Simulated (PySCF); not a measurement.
# CH2N (SMILES [H]/[C]=N\[H]): U-r2SCAN/STO-3G

Aim: the energy change on altering one bond length of CH2N at U-r2SCAN/STO-3G, from 2 runs. 

Program for the calculation: PySCF 2.14.0.

9 further runs of the same task are left out: 9 set aside as unsound or not needed.

## (1) The molecule

CH2N: 4 atoms, total charge 0, spin state doublet. SMILES: `[H]/[C]=N\[H]`. The shape is that of a GFN2-xTB optimisation.

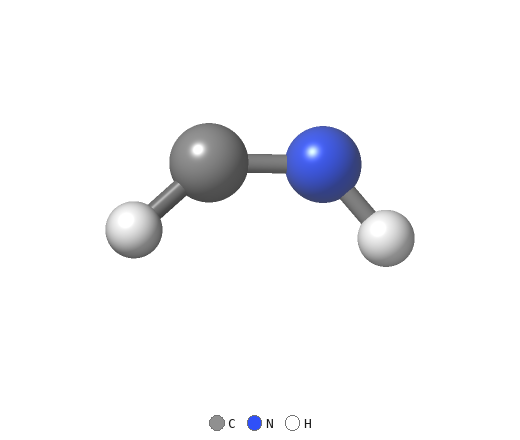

The structure, seen from a chosen angle (carbon grey, nitrogen blue, hydrogen white).

## (2) The energy at U-r2SCAN/STO-3G

run.py reads:

```python
from pyscf import gto, dft

system = gto.M(
    atom=[
    ('C', (0.385180, -0.232320, 0.515520)),
    ('N', (0.247250, 0.607200, -0.344340)),
    ('H', (-0.141410, -1.107130, 0.869550)),
    ('H', (-0.491010, 0.732250, -1.040720)),
],
    verbose=3,
    max_memory=1860,
    basis='sto-3g',
    spin=1,
)

mf = dft.UKS(system)
mf.xc = 'r2scan'
mf.conv_tol = 1e-10
mf.grids.level = 5
mf.kernel()
if not mf.converged:
    mf = mf.newton().run(mf.mo_coeff, mf.mo_occ)

energy = mf.e_tot
print('E = %.10f Eh' % energy)
```

On the command line:

```console
$ OMP_NUM_THREADS=1 python run.py
```

The log of the run:

```text
WARN: HOMO -0.0957380915686102 >= LUMO -0.0957380915686111

converged SCF energy = -92.6736425146067  <S^2> = 0.75416923  2S+1 = 2.0041649
E = -92.6736425146 Eh
```

Wall time 3.9 s (1 thread of Arm Neoverse V1, shared host); peak memory 0.19 GiB.

## (3) The distorted shape, same level

calc.py reads:

```python
from pyscf import gto, dft

molecule = gto.M(
    atom='''
C      2.401999    -0.722592     2.553337
N      2.141349     0.863871     0.928438
H      1.406888    -2.375743     3.222357
H     -0.927874     1.383752    -1.966676
''',
    verbose=4,
    basis='sto-3g',
    max_memory=1860,
    spin=1,
    unit='bohr',
)

myscf = dft.UKS(molecule, xc='r2scan')
myscf.conv_tol = 1e-10
myscf.grids.level = 5
myscf.kernel()
if not myscf.converged:
    myscf = myscf.newton().run(myscf.mo_coeff, myscf.mo_occ)

etot = myscf.e_tot
print('E(%s) = %.9f' % ('R2SCAN', etot))
```

On the command line:

```console
$ OMP_NUM_THREADS=1 python calc.py
```

The log of the run:

```text
PySCF version 2.14.0

[INPUT] num. atoms = 4
[INPUT] num. electrons = 15
[INPUT] charge = 0
[INPUT] spin (= nelec alpha-beta = 2S) = 1
[INPUT] symmetry False subgroup None
[INPUT] Mole.unit = bohr
[INPUT] Symbol           X                Y                Z      unit          X                Y                Z       unit  Magmom
[INPUT]  1 C      1.271083131453  -0.382379219193   1.351167752199 AA    2.401999000000  -0.722592000000   2.553337000000 Bohr   0.0
[INPUT]  2 N      1.133153091426   0.457140846375   0.491308231352 AA    2.141349000000   0.863871000000   0.928438000000 Bohr   0.0
[INPUT]  3 H      0.744493067917  -1.257189054603   1.705197889849 AA    1.406888000000  -2.375743000000   3.222357000000 Bohr   0.0
[INPUT]  4 H     -0.491009775405   0.732250023965  -1.040720120463 AA   -0.927874000000   1.383752000000  -1.966676000000 Bohr   0.0

nuclear repulsion = 25.8397537672794
number of shells = 8
number of NR pGTOs = 36
number of NR cGTOs = 12
basis = sto-3g
ecp = {}

******** <class 'pyscf.dft.uks.UKS'> ********
method = UKS
initial guess = minao
damping factor = 0
level_shift factor = 0
DIIS = <class 'pyscf.scf.diis.CDIIS'>
diis_start_cycle = 1
diis_space = 8
diis_damp = 0
SCF conv_tol = 1e-10
SCF conv_tol_grad = None
SCF max_cycles = 50
direct_scf = True
direct_scf_tol = 1e-13
number electrons alpha = 8  beta = 7
XC library pyscf.dft.libxc version 7.0.0
    S. Lehtola, C. Steigemann, M. J.T. Oliveira, and M. A.L. Marques.,  SoftwareX 7, 1–5 (2018)
XC functionals = r2scan
    J. W. Furness, A. D. Kaplan, J. Ning, J. P. Perdew, and J. Sun.,  J. Phys. Chem. Lett. 11, 8208-8215 (2020)
    J. W. Furness, A. D. Kaplan, J. Ning, J. P. Perdew, and J. Sun.,  J. Phys. Chem. Lett. 11, 9248-9248 (2020)
    J. W. Furness, A. D. Kaplan, J. Ning, J. P. Perdew, and J. Sun.,  J. Phys. Chem. Lett. 11, 8208-8215 (2020)
    J. W. Furness, A. D. Kaplan, J. Ning, J. P. Perdew, and J. Sun.,  J. Phys. Chem. Lett. 11, 9248-9248 (2020)
radial grids:
    Treutler-Ahlrichs [JCP 102, 346 (1995); DOI:10.1063/1.469408] (M4) radial grids

becke partition: Becke, JCP 88, 2547 (1988); DOI:10.1063/1.454033
pruning grids: <function nwchem_prune>
grids dens level: 5
symmetrized grids: False
atomic radii adjust function: <function treutler_atomic_radii_adjust>
small_rho_cutoff = 0
Set gradient conv threshold to 1e-05
tot grids = 132176
init E= -92.6538025183624
[... the frontier-level lines of each cycle are left out ...]

cycle= 1 E= -92.5638615043853  delta_E= 0.0899  |g|= 0.294  |ddm|= 1.91
cycle= 2 E= -92.1031514475777  delta_E= 0.461  |g|= 0.901  |ddm|= 1.19
cycle= 3 E= -92.6144566444665  delta_E= -0.511  |g|= 0.0591  |ddm|= 0.971
cycle= 4 E= -92.6162516571571  delta_E= -0.0018  |g|= 0.02  |ddm|= 0.0558
cycle= 5 E= -92.6164772984439  delta_E= -0.000226  |g|= 0.00265  |ddm|= 0.0184
cycle= 6 E= -92.6164819485376  delta_E= -4.65e-06  |g|= 0.000522  |ddm|= 0.00322
cycle= 7 E= -92.616482742555  delta_E= -7.94e-07  |g|= 0.000258  |ddm|= 0.00215
cycle= 8 E= -92.6164832067118  delta_E= -4.64e-07  |g|= 0.000249  |ddm|= 0.00316
cycle= 9 E= -92.616483250575  delta_E= -4.39e-08  |g|= 1.6e-05  |ddm|= 0.000536
cycle= 10 E= -92.6164832508205  delta_E= -2.46e-10  |g|= 6.97e-06  |ddm|= 4.5e-05
cycle= 11 E= -92.616483250858  delta_E= -3.75e-11  |g|= 6.22e-07  |ddm|= 1.1e-05
Extra cycle  E= -92.6164832508596  delta_E= -1.56e-12  |g|= 5.06e-07  |ddm|= 2.85e-06
converged SCF energy = -92.6164832508596  <S^2> = 0.75156102  2S+1 = 2.0015604
E(R2SCAN) = -92.616483251
```

It took 4.2 s on 1 thread of Arm Neoverse V1, shared host; peak memory 0.19 GiB.

## (4) Outcome

Level: U-r2SCAN/STO-3G.

| quantity | value |
| --- | --- |
| first shape: total energy | -92.67364 Eh |
| first shape: dipole moment | 1.88 D |
| first shape: HOMO energy (highest over α and β) | -1.83 eV |
| first shape: LUMO energy (lowest over α and β) | 1.04 eV |
| first shape: ⟨S²⟩ | 0.754 |
| distorted shape: total energy | -92.61648 Eh |
| distorted shape: dipole moment | 1.99 D |
| distorted shape: HOMO energy (highest over α and β) | -4.90 eV |
| distorted shape: LUMO energy (lowest over α and β) | 0.03 eV |
| distorted shape: ⟨S²⟩ | 0.752 |
| energy change with the N2–H4 bond stretched from 1.023 to 2.250 Å | 1.555 eV |

With the N2–H4 bond stretched from 1.023 to 2.250 Å the energy rises by 1.56 eV (36 kcal/mol). The first shape isn't relaxed at this level, so the change isn't measured from a minimum. The minimal basis adds a large error of its own. Mulliken charges (first shape) run from -0.31 on N2 to +0.21 on H4; they depend strongly on the basis.
